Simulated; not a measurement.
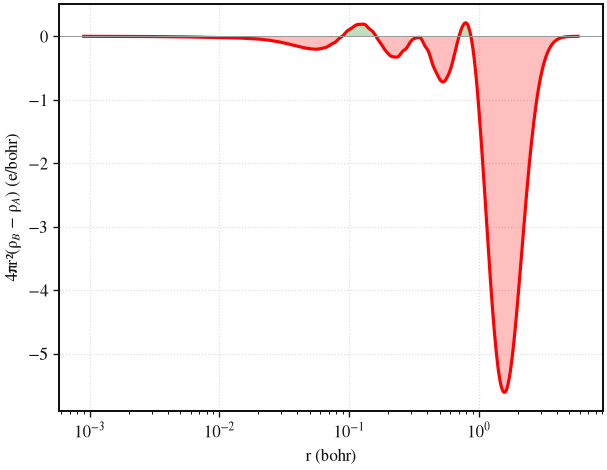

Two charge states of barium were computed: Ba³⁺ in [Kr] 4d10 5s1 5p6 (high spin); Ba¹⁰⁺ in [Kr] 4d10. Level of theory: scalar-relativistic Kohn-Sham, PBE, spin-polarised, spherical densities, finite nucleus. Computed with the in-house radial solver.

The plot shows the radial density of run B less that of run A; on the logarithmic r axis, areas aren't charges.

> Which run is A and which is B? Where does the charge move?

A is Ba³⁺ in [Kr] 4d10 5s1 5p6 (high spin); B is Ba¹⁰⁺ in [Kr] 4d10. B holds hardly more charge than A anywhere and 7.0 electrons fewer where it is negative (most at r = 1.6 bohr), a net change of −7. The energy of B less that of A is 629.2 eV.

Timing: of two timed runs behind this, the shorter took 0.25 s of wall time and the longer 0.29 s, on one thread (processor not recorded).
